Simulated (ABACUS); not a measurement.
# Band-structure run of MoS2 (part 1 of 2)

The run: band-structure run of MoS2 (P-3m1, 3 atoms in the cell). Method and program: Kohn-Sham DFT of a periodic cell, PBEsol, PseudoDojo NC SR 0.4.1 PBE standard, no spin polarisation (ABACUS 3.10.1).

The structure derives from a Materials Project entry. It belongs to a series of runs on one base structure; here: bands on the converged density.

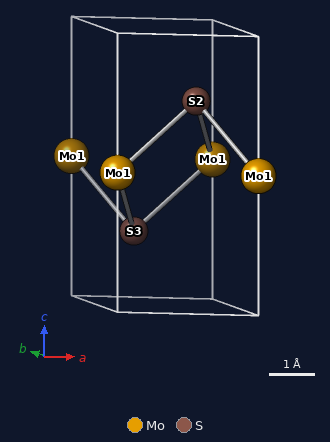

The structure as given in the input (ball-and-stick view of the cell of the calculation, seen slightly off an axis; atoms are numbered from 1 in the order of the input).

## Input
```
INPUT_PARAMETERS
suffix              MoS2
calculation         nscf
basis_type          pw
pseudo_dir          ./
symmetry            -1
dft_functional      pbesol
ecutwfc             81.0
pseudo_rcut         10
nspin               1
nbands              23
ks_solver           dav
smearing_method     fd
smearing_sigma      0.00367493
scf_thr             1e-08
scf_nmax            100
mixing_type         broyden
mixing_beta         0.7
init_chg            file
pw_diag_thr         1e-07
out_band            1
kpar                4
```

## File STRU
```
ATOMIC_SPECIES
Mo 95.9500 Mo.upf
S 32.0600 S.upf

LATTICE_CONSTANT
1.8897261246

LATTICE_VECTORS
3.2274645600 0.0000000000 0.0000000000
-1.6137322800 2.7950662988 0.0000000000
0.0000000000 0.0000000000 6.3124734200

ATOMIC_POSITIONS
Direct

Mo
0.0
1
0.0000000000 0.0000000000 0.5000000000 1 1 1

S
0.0
2
0.6666666667 0.3333333333 0.7446806800 1 1 1
0.3333333333 0.6666666667 0.2553193200 1 1 1
```

## File KPT
```
K_POINTS
12
Line
0.00000000 0.00000000 0.00000000 10 // G
0.50000000 0.00000000 0.00000000 10 // M
0.33333333 0.33333333 0.00000000 10 // K
0.00000000 0.00000000 0.00000000 10 // G
0.00000000 0.00000000 0.50000000 10 // A
0.50000000 0.00000000 0.50000000 10 // L
0.33333333 0.33333333 0.50000000 10 // H
0.00000000 0.00000000 0.50000000 1 // A
0.50000000 0.00000000 0.50000000 10 // L
0.50000000 0.00000000 0.00000000 1 // M
0.33333333 0.33333333 0.00000000 10 // K
0.33333333 0.33333333 0.50000000 1 // H
```

Launched with:
```bash
OMP_NUM_THREADS=1 mpirun -np 4 abacus > log
```

## Log
```
ABACUS v3.10.1

               Atomic-orbital Based Ab-initio Computation at UStc

 ------------------------------------------------------------------------------------

 READING GENERAL INFORMATION
                           global_out_dir = OUT.MoS2/
                           global_in_card = INPUT
                               pseudo_dir = ./
                              orbital_dir =
                                    DSIZE = 4
                                    GSIZE = 1

 READING UNITCELL INFORMATION
                                    ntype = 2
                  lattice constant (Bohr) = 1.88973
              lattice constant (Angstrom) = 1

 READING ATOM TYPE 1
                               atom label = Mo
                      L=0, number of zeta = 1
                      L=1, number of zeta = 1
                      L=2, number of zeta = 1
             number of atom for this type = 1

 READING ATOM TYPE 2
                               atom label = S
                      L=0, number of zeta = 1
                      L=1, number of zeta = 1
                      L=2, number of zeta = 1
             number of atom for this type = 2

                        TOTAL ATOM NUMBER = 3
DIRECT COORDINATES
    atom                   x                   y                   z     mag                  vx                  vy                  vz
taud_Mo1            0.0000000000        0.0000000000        0.5000000000  0.0000        0.0000000000        0.0000000000        0.0000000000
taud_S1            0.6666666667        0.3333333333        0.7446806800  0.0000        0.0000000000        0.0000000000        0.0000000000
taud_S2            0.3333333333        0.6666666667        0.2553193200  0.0000        0.0000000000        0.0000000000        0.0000000000

                          Volume (Bohr^3) = 384.282
                             Volume (A^3) = 56.9446

 Lattice vectors: (Cartesian coordinate: in unit of a_0)
             +3.22746                  +0                  +0
             -1.61373            +2.79507                  +0
                   +0                  +0            +6.31247
 Reciprocal vectors: (Cartesian coordinate: in unit of 2 pi/a_0)
            +0.309841           +0.178887                  -0
                   -0           +0.357773                  -0
                   +0                  -0           +0.158417
 The esolver type has been set to : ksdft_pw

                PAO radial cut off (Bohr) = 10

 Read in pseudopotential file is Mo.upf
                     pseudopotential type = NC
          exchange-correlation functional = PBE
                 nonlocal core correction = 1
                        valence electrons = 14
                                     lmax = 2
                           number of zeta = 4
                     number of projectors = 6
                           L of projector = 0
                           L of projector = 0
                           L of projector = 1
                           L of projector = 1
                           L of projector = 2
                           L of projector = 2
 XC functional updated to : pbesol
          exchange-correlation functional = PBESOL
                PAO radial cut off (Bohr) = 10

 Read in pseudopotential file is S.upf
                     pseudopotential type = NC
          exchange-correlation functional = PBE
                 nonlocal core correction = 1
                        valence electrons = 6
                                     lmax = 2
                           number of zeta = 2
                     number of projectors = 6
                           L of projector = 0
                           L of projector = 0
                           L of projector = 1
                           L of projector = 1
                           L of projector = 2
                           L of projector = 2
 XC functional updated to : pbesol
          exchange-correlation functional = PBESOL
     initial pseudo atomic orbital number = 18

 SETUP THE ELECTRONS NUMBER
            electron number of element Mo = 14
      total electron number of element Mo = 14
             electron number of element S = 6
       total electron number of element S = 12
            AUTOSET number of electrons:  = 26
                           occupied bands = 13
                                   NBANDS = 23
                                   NLOCAL = 27

%%%%%%%%%%%%%%%%%%%%%%%%%%%%%%%%%%%%%%%%%%%%%%%%%%%%%%%%%%%%%%%%%%%%%%%%%%%%%%%%%%%%%%%%%%%%%%%%%%%%%%%%%%
 Warning: the number of valence electrons in pseudopotential > 6 for Mo: [Kr] 4d5 5s1
 Pseudopotentials with additional electrons can yield (more) accurate outcomes, but may be less efficient.
 If you're confident that your chosen pseudopotential is appropriate, you can safely ignore this warning.
%%%%%%%%%%%%%%%%%%%%%%%%%%%%%%%%%%%%%%%%%%%%%%%%%%%%%%%%%%%%%%%%%%%%%%%%%%%%%%%%%%%%%%%%%%%%%%%%%%%%%%%%%%

 SETUP THE PLANE WAVE BASIS
 energy cutoff for charge/potential (unit:Ry) = 324
            fft grid for charge/potential = [ 36, 36, 72 ]
                        fft grid division = [ 1, 1, 1 ]
        big fft grid for charge/potential = [ 36, 36, 72 ]
                                     nbxx = 93312
                                     nrxx = 93312

 SETUP PLANE WAVES FOR CHARGE/POTENTIAL
                    number of plane waves = 37923
                         number of sticks = 835

 PARALLEL PW FOR CHARGE/POTENTIAL
     PROC   COLUMNS(POT)             PW
        1            835          37923
 --------------- sum -------------------
        1            835          37923
                            number of |g| = 1815
                                  max |g| = 29.2977
                                  min |g| = 0

----------- Double Check Mixing Parameters Begin ------------
mixing_type: broyden
mixing_beta: 0.7
mixing_gg0: 1
mixing_gg0_min: 0.1
mixing_ndim: 8
----------- Double Check Mixing Parameters End ------------

 SETUP K-POINTS
                                    nspin = 1
                                   nkstot = 93
K-POINTS DIRECT COORDINATES
 KPOINTS    DIRECT_X    DIRECT_Y    DIRECT_Z  WEIGHT
       1  0.00000000  0.00000000  0.00000000  1.0000
       2  0.05000000  0.00000000  0.00000000  1.0000
       3  0.10000000  0.00000000  0.00000000  1.0000
       4  0.15000000  0.00000000  0.00000000  1.0000
       5  0.20000000  0.00000000  0.00000000  1.0000
       6  0.25000000  0.00000000  0.00000000  1.0000
       7  0.30000000  0.00000000  0.00000000  1.0000
       8  0.35000000  0.00000000  0.00000000  1.0000
       9  0.40000000  0.00000000  0.00000000  1.0000
      10  0.45000000  0.00000000  0.00000000  1.0000
      11  0.50000000  0.00000000  0.00000000  1.0000
      12  0.48333333  0.03333333  0.00000000  1.0000
      13  0.46666667  0.06666667  0.00000000  1.0000
      14  0.45000000  0.10000000  0.00000000  1.0000
      15  0.43333333  0.13333333  0.00000000  1.0000
      16  0.41666666  0.16666666  0.00000000  1.0000
      17  0.40000000  0.20000000  0.00000000  1.0000
      18  0.38333333  0.23333333  0.00000000  1.0000
      19  0.36666666  0.26666666  0.00000000  1.0000
      20  0.35000000  0.30000000  0.00000000  1.0000
      21  0.33333333  0.33333333  0.00000000  1.0000
      22  0.30000000  0.30000000  0.00000000  1.0000
      23  0.26666666  0.26666666  0.00000000  1.0000
      24  0.23333333  0.23333333  0.00000000  1.0000
      25  0.20000000  0.20000000  0.00000000  1.0000
      26  0.16666666  0.16666666  0.00000000  1.0000
      27  0.13333333  0.13333333  0.00000000  1.0000
      28  0.10000000  0.10000000  0.00000000  1.0000
      29  0.06666667  0.06666667  0.00000000  1.0000
      30  0.03333333  0.03333333  0.00000000  1.0000
[... 63 further k points ...]

           k-point number in this process = 24
       minimum distributed K point number = 23

[... K-POINTS CARTESIAN COORDINATES: 24 rows ...]

[... K-POINTS DIRECT COORDINATES: 24 rows ...]

 SETUP PLANE WAVES FOR WAVE FUNCTIONS
     energy cutoff for wavefunc (unit:Ry) = 81
              fft grid for wave functions = [ 36, 36, 72 ]
                    number of plane waves = 5917
                         number of sticks = 241

 PARALLEL PW FOR WAVE FUNCTIONS
     PROC   COLUMNS(POT)             PW
        1            241           5917
 --------------- sum -------------------
        1            241           5917

 SETUP NONLOCAL PSEUDOPOTENTIALS IN PLANE WAVE BASIS
 Mo non-local projectors:
 projector 1 L=0
 projector 2 L=0
 projector 3 L=1
 projector 4 L=1
 projector 5 L=2
 projector 6 L=2
 S non-local projectors:
 projector 1 L=0
 projector 2 L=0
 projector 3 L=1
 projector 4 L=1
 projector 5 L=2
 projector 6 L=2
      TOTAL NUMBER OF NONLOCAL PROJECTORS = 54

 Init Non-Local PseudoPotential table :
 Init Non-Local-Pseudopotential done.

                                     npwx = 4757

 Make real space PAO into reciprocal space.
       max mesh points in Pseudopotential = 1001
     dq(describe PAO in reciprocal space) = 0.01
                                    max q = 1084

 number of pseudo atomic orbitals for Mo is 4
WARNING: norm of atomic wavefunction # 3 of atomic type Mo is 0.999963, renormalized
WARNING: norm of atomic wavefunction # 4 of atomic type Mo is 0.999469, renormalized

 number of pseudo atomic orbitals for S is 2
WARNING: norm of atomic wavefunction # 2 of atomic type S is 0.999996, renormalized

 -------------------------------------------
 NONSELF-CONSISTENT
 -------------------------------------------
                                 init_chg = file
 try to read charge from file
 Read in the charge density: OUT.MoS2//MoS2-CHARGE-DENSITY.restart

 PW ALGORITHM --------------- ION=   1  ELEC=   1--------------------------------
```
